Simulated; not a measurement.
# Monolayer GaS, strain -1 %: surface electronic structure

Aim: the bands that angle-resolved photoemission would see on monolayer GaS, strain -1 %, and the vacuum level.

Method: DFT, PBEsol, plane-wave PAW, scalar-relativistic; PAW set soft_1.

### Step 1. Set-up

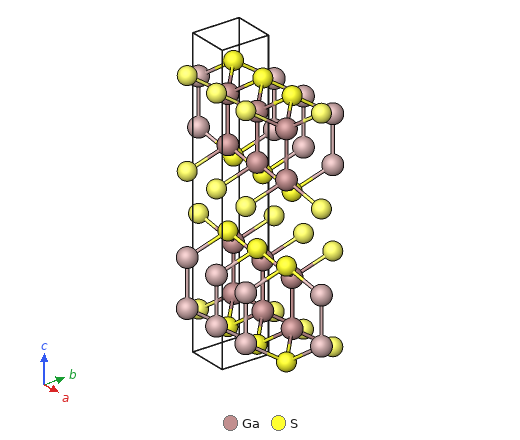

The starting structure, seen slightly off an axis (gallium pink, sulfur yellow). 3×1×1 cells are drawn. Some periodic images of atoms are drawn too.

### Step 2. The crystal that the slab is cut from

The crystal itself, as given and without relaxation, is the reference for what the surface changes.

input.yaml reads:

```yaml
crystal:
  lattice:
    - [3.585, 0.0, 0.0]
    - [-1.7925, 3.1047010726, 0.0]
    - [0.0, 0.0, 15.5]
  atoms:
    - { symbol: Ga, position: [0.6666666667, 0.3333333333, 0.83] }
    - { symbol: Ga, position: [0.3333333333, 0.6666666667, 0.33] }
    - { symbol: Ga, position: [0.6666666667, 0.3333333333, 0.67] }
    - { symbol: Ga, position: [0.3333333333, 0.6666666667, 0.17] }
    - { symbol: S, position: [0.6666666667, 0.3333333333, 0.4] }
    - { symbol: S, position: [0.3333333333, 0.6666666667, 0.9] }
    - { symbol: S, position: [0.6666666667, 0.3333333333, 0.1] }
    - { symbol: S, position: [0.3333333333, 0.6666666667, 0.6] }
kpoints:
  mp_grid: { grid: [12, 12, 2] }
scf:
  occupations: { method: fermi_dirac, width: 0.02 }
  n_extra_bands: 12
hamiltonian:
  xc: pbesol
  pseudopotentials: { kind: paw, paw: { folder: soft_1 }, xc_functional: pbe }
output:
  forces: true
  stress: true
  dos:
    projected: true
    de: 0.05
    e_range: [-30, 12]
    nscf_kmesh: { grid: [12, 12, 4] }
```

On the command line:

```
$ dft run input.yaml --threads 4 --pin off --max-ram 11264MiB --backend cpu --events-out ev --progress --plain --runs-dir out
```

Numbers of over 12 decimals in the logs are rounded to 6 here.

The log of the run:

```text
scf.n_extra_bands = 12 over 38 filled bands (N_el = 76.0): the run solves 50 bands
Engine: dft, aarch64-unknown-linux-gnu
Pseudopotentials: kind: paw
Pseudopotential: Ga, paw, valence charge 13, recommended cutoff 420 eV (normal), soft_1/Ga.paw
Pseudopotential: S, paw, valence charge 6, recommended cutoff 420 eV (normal), soft_1/S.paw
Functional definition: PBEsol
  exchange = pbesol_x
  correlation = pbesol_c
Crystal: 8 atoms, lattice volume = 172.520 Å³
Basis set: ecut = 420 eV, 3333 PW (Γ), exchange–correlation on 48×48×216 points (8 copies of the dense FFT grid, shifted against one another)
Bands: 50, of which v1, the nominal top of the filled ones, is band 38 counted from 1 (37 counted from 0)
Symmetry: 24 space group operations
Space group: P63/mmc (ITA 194), of the structure as read, at distance tolerance 5.6e-5 Å
k-points: 38 of 288
Non-local potential: Ga, projectors of the file, l = 0: 2, l = 1: 2, l = 2: 3, l = 3: 1
Non-local potential: S, projectors of the file, l = 0: 2, l = 1: 2, l = 2: 1
PAW form: soft (Blöchl's): semilocal exchange-correlation on the pseudo side does not see the compensation charge
PAW frozen core: Ga, regenerated for the run's functional, and the local potential with it (the file was generated under x = pbe(κ = 0.804, μ = 0.219515), c = pbe(β = 0.066725))
PAW frozen core: S, regenerated for the run's functional, and the local potential with it (the file was generated under x = pbe(κ = 0.804, μ = 0.219515), c = pbe(β = 0.066725))
PAW one-centre angular grid: Ga, 590 points (default); XC on 64 Gauss nodes
PAW one-centre angular grid: S, 110 points (default); XC on 64 Gauss nodes
Initial density: superposition of atomic densities (chi_scale 0.1, normalization cell, long waves kept (reshape's long-wave potential 0.58 eV rms))
Initial wavefunctions: pseudopotential atomic-orbital guess
Functional: x = pbesol(κ = 0.804, μ = 0.123457), c = pbesol(β = 0.046)
SCF iter   1: F=—  HF=-18519.970742 eV  |F-HF|=—  |Δ(HF+E_count)|=         —  Δρ=5.03e-2  dr2=1.06e1  ethr=3.10e-3  ⟨swp⟩=6.2  Hψ=7753  notcnv=0  defer=10
preconditioner: auto → Resta (q_TF=auto, 2.380 Å⁻¹)  ε∞=3.5  [insulator: Δε(μ)=1.151 eV  Ē_g=15.438 eV  σ=0.020 eV  W_gap=1.00  n_scr=52 (ndim 8)  ℏωp=24.6 eV  f_vac=0.013  D(μ)=0.00/eV (n_scr^D=0)  ε∞_Penn≈3.5]
SCF iter   2: F=—  HF=-18517.940649 eV  |F-HF|=—  |Δ(HF+E_count)|=    2.03e0  Δρ=2.28e-2  dr2=8.11e-1  ethr=3.10e-3  ⟨swp⟩=4.1  Hψ=4114  notcnv=0  defer=286
SCF iter   3: F=—  HF=-18517.681021 eV  |F-HF|=—  |Δ(HF+E_count)|=   2.60e-1  Δρ=1.03e-2  dr2=1.59e-1  ethr=1.07e-3  ⟨swp⟩=3.1  Hψ=3484  notcnv=0  defer=286
SCF iter   4: F=—  HF=-18517.647442 eV  |F-HF|=—  |Δ(HF+E_count)|=   3.36e-2  Δρ=2.91e-3  dr2=1.15e-2  ethr=2.09e-4  ⟨swp⟩=2.8  Hψ=3355  notcnv=0  defer=286
SCF iter   5: F=—  HF=-18517.644545 eV  |F-HF|=—  |Δ(HF+E_count)|=   2.90e-3  Δρ=1.07e-3  dr2=2.34e-3  ethr=1.51e-5  ⟨swp⟩=2.0  Hψ=3228  notcnv=0  defer=286
SCF iter   6: F=—  HF=-18517.646158 eV  |F-HF|=—  |Δ(HF+E_count)|=   1.61e-3  Δρ=3.20e-4  dr2=1.90e-4  ethr=3.08e-6  ⟨swp⟩=2.0  Hψ=2962  notcnv=0  defer=286
SCF iter   7: F=—  HF=-18517.646415 eV  |F-HF|=—  |Δ(HF+E_count)|=   2.58e-4  Δρ=6.40e-5  dr2=9.17e-6  ethr=2.49e-7  ⟨swp⟩=2.0  Hψ=2229  notcnv=0  defer=286
SCF iter   8: F=—  HF=-18517.646454 eV  |F-HF|=—  |Δ(HF+E_count)|=   3.89e-5  Δρ=1.38e-5  dr2=3.85e-7  ethr=1.21e-8  ⟨swp⟩=2.0  Hψ=2544  notcnv=0  defer=286
SCF iter   9: F=-18517.646455 eV  HF=-18517.646455 eV  |F-HF|=3.94e-8  |Δ(HF+E_count)|=   1.17e-6  Δρ=3.09e-6  dr2=1.94e-8  ethr=1.32e-10  ⟨swp⟩=13.9  Hψ=11080  notcnv=0
SCF 1 converged in 9 iterations: F = -18517.646455 eV  dr2 = 1.94e-8
  greatest PAW one-centre occupation: 0.995 electrons in one spin orbital (limit 2), on the Ga atom at site 2 (counted from 0), in its partial waves of l = 2
NSCF: frozen V_eff on 57 k-points
SCF converged after 9 iterations
Free energy (F): -18517.646455 eV
Harris-Foulkes:  -18517.646455 eV  (|F-HF|=3.94e-8)
Internal energy: -18517.646455 eV  (E = F + TS)
E sigma→0 (E₀):  -18517.646455 eV
Fermi energy:    6.981698 eV
--- Per-component energies (eV) ---
  E_band       = -323.687307
  E_kinetic    = 867.054112
  E_local      = -7926.230764  (includes V_loc(G=0)·N_el)
  E_nonlocal   = -229.318938
  E_hartree    = 4592.108449
  E_xc         = -601.734375
  E_vxc        = -552.361723  (∫ρ·V_xc dr)
  E_paw        = -10177.451027  (= ΣΔE_a)
  E_vpaw       = -1667.049145  (= ΣTr[D̂ρ^β])
  E_aug_tail   = -0.000844  (compensation charges beyond the density's cutoff)
  E_ewald      = -5045.772784
  E_core_change = 3.699714  (= ΣΔE_core)
  E_smearing   = -0.000000  (= −TS)
  E_closure    = 0.000000  (closes the sum)
  Σ components = -18517.646455   (vs F -18517.646455, Δ=0.00e0)
--- Forces (eV/Å), atoms counted from 1 ---
  atom   1  Ga     0.00000000    -0.00000000    -0.21314938
  atom   2  Ga     0.00000000     0.00000000    -0.21314938
  atom   3  Ga    -0.00000000    -0.00000000     0.21314938
  atom   4  Ga     0.00000000     0.00000000     0.21314938
  atom   5  S     -0.00000000     0.00000000    -0.10705417
  atom   6  S     -0.00000000    -0.00000000    -0.10705417
  atom   7  S      0.00000000     0.00000000     0.10705417
  atom   8  S     -0.00000000    -0.00000000     0.10705417
  max |Σ_I F_I| component: 2.78e-17 eV/Å
--- Stress (GPa, compression-positive) ---
       -0.695653       0.000000       0.000000
        0.000000      -0.695653       0.000000
        0.000000       0.000000      -1.122013
  P = ⅓ Tr σ = -0.8378 GPa (-8.378 kbar)
--- Band table (eV; the first three rows and the last of 38) ---
  k-point 0: bands = [... 34 lower, 4.7638, 4.8296, 4.8296, 6.2596, 7.7966, 8.5141, 8.9734, 9.1875, ... 8 higher]
  k-point 1: bands = [... 34 lower, 4.7991, 4.7991, 5.5058, 5.5058, 8.2554, 8.2554, 9.0613, 9.0613, ... 8 higher]
  k-point 2: bands = [... 34 lower, 4.6258, 4.7331, 5.0116, 6.2159, 8.2626, 8.8456, 9.3675, 9.5763, ... 8 higher]
  k-point 37: bands = [... 34 lower, 3.6861, 3.6861, 4.4115, 4.4115, 8.1560, 8.1560, 9.2580, 9.2580, ... 8 higher]
```

It took 12 s on 4 threads of Arm Neoverse V2, shared host; peak memory 0.63 GiB; 46 s of CPU time.

This step gave:

```yaml
free_energy: -18517.6465 eV
fermi_energy: 6.982 eV
symmetry_operations: 24
pressure: -0.8378 GPa
gap_on_the_k_mesh: 1.463 eV
zero_of_energy: valence-band maximum
share_of_occupied_states_in_no_projected_shell: 0.0029 of the occupied states in the window
```

Recipe: projected DOS times atomic cross section and asymmetry factor (linear light, 0° from the polarisation), occupied states only, Fermi edge at 300 K, a Lorentzian width of 0.05 eV growing by 0.08 eV per eV of binding energy, and a resolution of 0.6 eV. Curves are cut 10 eV under the photon energy, above any shell that the free atom's threshold puts out of reach, or at the lower edge of the window: 11.2 eV at 21.2 eV, 16.6 eV at 60 eV, 16.6 eV at 150 eV, 16.6 eV at 1486.7 eV and 16.6 eV at 8047.8 eV. Matrix elements of the solid and inelastic losses aren't modelled, nor non-dipole terms, which matter above 3 keV.

Share of each shell in the spectrum's area (%), by photon energy:

```csv
shell,21.2 eV,60 eV,150 eV,1486.7 eV,8047.8 eV
Ga 4s,0.2,2.0,0.7,4.9,32.2
Ga 4p,9.3,0.2,0.3,2.5,4.0
Ga 3d,0.0,72.7,88.9,74.6,18.1
S 3s,0.0,9.2,2.9,12.0,42.6
S 3p,90.6,16.0,7.3,6.1,3.1
```

Cross sections used, in Mb an electron:

```csv
shell,21.2 eV,60 eV,150 eV,1486.7 eV,8047.8 eV
Ga 4s,0.0091,0.060,0.022,5.8e-4,1.6e-5
Ga 4p,0.35,0.013,0.0076,2.1e-4,1.9e-6
Ga 3d,-,0.76,0.57,0.0015,2.2e-6
S 3s,-,0.19,0.067,9.8e-4,1.5e-5
S 3p,1.1,0.18,0.071,2.5e-4,8.4e-7
```

### Step 3. Relaxation

System of this step: GaS. The cell holds 4 atoms: 2 S and 2 Ga. Cell: a = 3.549 Å, b = 3.549 Å, c = 19.650 Å, α = 90.0°, β = 90.0°, γ = 120.0°. It derives from GaS. How the cell was made: sheets cut from a layered crystal; 1 sheet; biaxial strain (%): -1. Regions: L1, 1 atom (1 S); L2, 1 atom (1 Ga); L3, 1 atom (1 Ga); rest, 1 atom (1 S). Vacuum lies along c.

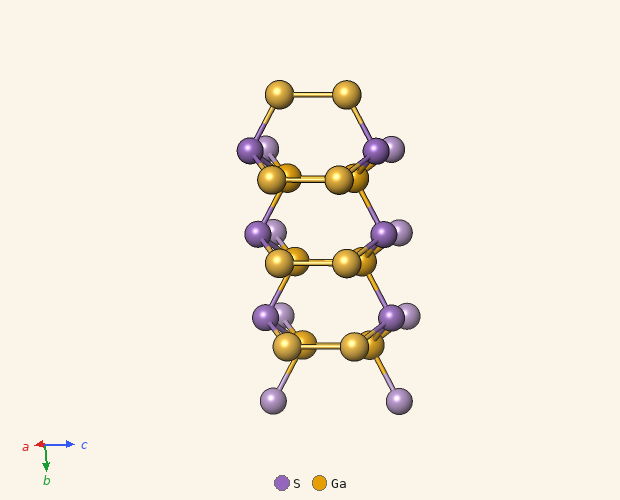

The cell of this step (sulfur purple, gallium orange). 1×3×1 cells are drawn. Some periodic images of atoms are drawn too.

Levels and vacuum steps follow bond lengths, so the atoms are relaxed first. A dispersion term is on.

input.yaml reads:

```yaml
crystal:
  lattice:
    - [3.54915, 0.0, 0.0]
    - [-1.774575, 3.0736540623, 0.0]
    - [0.0, 0.0, 19.65]
  atoms:
    - { symbol: S, position: [0.666666667, 0.333333333, 0.618320611] }
    - { symbol: Ga, position: [0.333333333, 0.666666667, 0.563104326] }
    - { symbol: Ga, position: [0.333333333, 0.666666667, 0.436895674] }
    - { symbol: S, position: [0.666666667, 0.333333333, 0.381679389] }
kpoints:
  mp_grid: { grid: [6, 6, 1] }
scf:
  occupations: { method: fermi_dirac, width: 0.02 }
  n_extra_bands: 8
hamiltonian:
  xc: pbesol
  pseudopotentials: { kind: paw, paw: { folder: soft_1 }, xc_functional: pbe }
  dispersion: d3bj
output:
  forces: true
  write_potential: true
  volumetric_format: []
relax:
  f_tol: 0.03
  max_steps: 45
```

The log of the run:

```text
[...]
Crystal: 4 atoms, lattice volume = 214.359 Å³
Basis set: ecut = 420 eV, 4151 PW (Γ), exchange–correlation on 48×48×270 points (8 copies of the dense FFT grid, shifted against one another)
Bands: 27, of which v1, the nominal top of the filled ones, is band 19 counted from 1 (18 counted from 0)
Symmetry: 12 space group operations
[...]
k-points: 7 of 36 (time reversal used)
[...]
SCF iter   1: F=—  HF=-9259.913176 eV  |F-HF|=—  |Δ(HF+E_count)|=         —  Δρ=2.68e-2  dr2=1.61e0  ethr=3.10e-3  ⟨swp⟩=9.4  Hψ=1170  notcnv=0
[...]
SCF iter   7: F=-9259.501064 eV  HF=-9259.501063 eV  |F-HF|=1.43e-6  |Δ(HF+E_count)|=   1.12e-6  Δρ=3.31e-5  dr2=1.46e-6  ethr=4.15e-8  ⟨swp⟩=11.7  Hψ=1748  notcnv=0
SCF 1 converged in 7 iterations: F = -9259.501064 eV  dr2 = 1.46e-6
[...]
relax step   1: F+E_penalty+E_count = -9259.50106449 eV  Δ(F+E_penalty+E_count) = +0.000e0 eV  max|allowed force component| = 3.958e-1 eV/Å  Δτ_max = 0.0000 Å  (7 SCF iters, dr2 threshold 2.25e-5 eV, accepted)
[...]
iter 1 solved again at ethr=8.09e-6 eV; its pass at ethr=3.10e-3 eV (dr2=3.07e-3 eV) is discarded
[...]
SCF iter   4: F=-9259.511669 eV  HF=-9259.511673 eV  |F-HF|=4.50e-6  |Δ(HF+E_count)|=   6.87e-6  Δρ=5.07e-5  dr2=5.56e-6  ethr=2.58e-8  ⟨swp⟩=11.4  Hψ=1716  notcnv=0
SCF 2 converged in 4 iterations: F = -9259.511669 eV  dr2 = 5.56e-6
relax step   2: F+E_penalty+E_count = -9259.51166877 eV  Δ(F+E_penalty+E_count) = -1.060e-2 eV  max|allowed force component| = 2.259e-2 eV/Å  Δτ_max = 0.0276 Å  (4 SCF iters, dr2 threshold 9.79e-6 eV, accepted)
[...]
SCF iter   4: F=-9259.511673 eV  HF=-9259.511673 eV  |F-HF|=2.16e-8  |Δ(HF+E_count)|=   1.37e-7  Δρ=5.54e-6  dr2=6.66e-8  ethr=2.63e-10  ⟨swp⟩=8.7  Hψ=1332  notcnv=0
SCF 3 converged in 4 iterations: F = -9259.511673 eV  dr2 = 6.66e-8
relax step   3: F+E_penalty+E_count = -9259.51167272 eV  Δ(F+E_penalty+E_count) = -3.952e-6 eV  max|allowed force component| = 2.328e-2 eV/Å  Δτ_max = 0.0000 Å  (4 SCF iters, accepted)
NSCF: frozen V_eff on 7 k-points
the band table was solved once a step of the walk had ended and its energy, with any forces and stress, was formed, with the checks that follow a solve (1331 applications of the Hamiltonian). They found nothing against the state; the energy, forces and stress were not computed again (output.eigenvalues in the input reference)
WARN: The input density's exchange-correlation potential varies sharply where the density is thin. Do not read a vacuum level from v_tot or v_xc, or from such a field of the output density. On a cell that repeats whose density bears no net charge and no dipole along the vacuum's axis use v_es (v_loc + v_h of the components); under efield.dipole_correction with no amplitude use v_es + v_field, which holds any external [...]
SCF converged after 4 iterations
Free energy (F): -9259.511673 eV
[...]
Internal energy: -9259.511673 eV  (E = F + TS)
E sigma→0 (E₀):  -9259.511673 eV
Fermi energy:    -0.290549 eV
[...]
--- Forces (eV/Å), atoms counted from 1 ---
  atom   1  S     -0.00000000     0.00000000     0.01794655
  atom   2  Ga    -0.00000000     0.00000000    -0.02328057
  atom   3  Ga    -0.00000000     0.00000000     0.02328057
  atom   4  S     -0.00000000     0.00000000    -0.01794655
  max |Σ_I F_I| component: 4.63e-17 eV/Å
--- Band table (eV; the first three rows and the last of 7) ---
  k-point 0: bands = [... 15 lower, -2.3003, -2.1983, -2.1983, -1.6577, 1.2362, 2.2144, 3.9087, 3.9087, ... 4 higher]
  k-point 1: bands = [... 15 lower, -3.5998, -2.7212, -2.5734, -1.5427, 2.2012, 2.3883, 3.8699, 4.2745, ... 4 higher]
  k-point 2: bands = [... 15 lower, -3.7275, -3.3933, -3.1850, -1.9662, 1.1759, 1.7818, 3.6130, 3.7016, ... 4 higher]
  k-point 6: bands = [... 15 lower, -5.4121, -3.7870, -3.1200, -2.9249, 1.1021, 2.4919, 3.4636, 4.1970, ... 4 higher]
--- Relaxed structure (3 steps of the walk, 3 accepted, 0 SCFs on fresh bases) ---
  F+E_penalty+E_count = -9259.51167272 eV   max|allowed force component| = 2.328e-2 eV/Å
  atoms:
    - { symbol: S, position: [0.666667, 0.333333, 0.617092] }
    - { symbol: Ga, position: [0.333333, 0.666667, 0.561702] }
    - { symbol: Ga, position: [0.333333, 0.666667, 0.438298] }
    - { symbol: S, position: [0.666667, 0.333333, 0.382908] }
```

It took 2.8 s on 4 threads; peak memory 0.47 GiB; 9.8 s of CPU time.

Relaxation path:

```csv
step,energy less that of the first step (eV),largest force component (eV/Å)
1,0.0000,0.3958
2,-0.0106,0.0226
3,-0.0106,0.0233
```

Forces are held to the 12 operations that the run works with; a distortion that breaks them can't arise in this run.

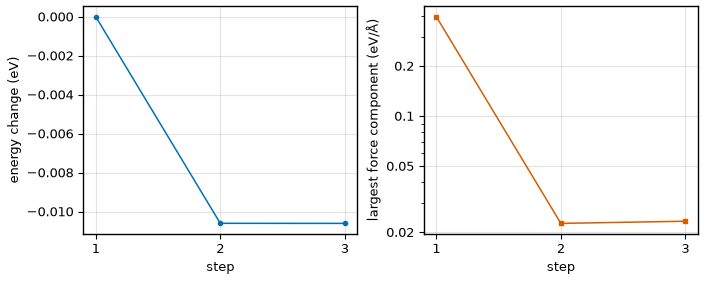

Energy and largest force along the relaxation.

The atoms that moved most (Å):

```csv
atom,dx,dy,dz,length
Ga2,0.000,0.000,-0.028,0.028
Ga3,0.000,0.000,0.028,0.028
S1,0.000,0.000,-0.024,0.024
S4,0.000,0.000,0.024,0.024
```

Final coordinates:

```xyz
4
Lattice="3.5492 0.0000 0.0000 -1.7746 3.0737 0.0000 0.0000 0.0000 19.6500" Properties=species:S:1:pos:R:3
S     1.7746    1.0246   12.1259
Ga    0.0000    2.0491   11.0374
Ga    0.0000    2.0491    8.6126
S     1.7746    1.0246    7.5241
```

A gap read on the k-mesh alone can miss the band edges.

This step gave:

```yaml
free_energy: -9259.5117 eV
fermi_energy: -0.2905 eV
symmetry_operations: 12
gap_on_the_k_mesh: 2.490 eV
ionisation_potential_upper_face: 6.275 eV
upper_vacuum_level_less_the_lowest_empty_level_kohn_sham_affinity: 3.784 eV
ionisation_potential_lower_face: 6.275 eV
```

The relaxation ends 2.7 meV an atom lower, with a largest force component of 0.023 eV/Å.

(Part 1 of 2 ends here.)

[Logs are printed without paths, hosts, clocks, repeated set-up lines and the standing remarks that a program may print on its own settings, such as how far it seeks lower states.]

[Hosts, paths, dates, database ids (printed as entryN), source tags and the programs' standing remarks are cut or masked in the printed files.]

[Maps of the electrostatic potential energy from the program leave out the sawtooth potential of an applied field or a dipole correction, so their vacuum need not be flat; work functions include it.]
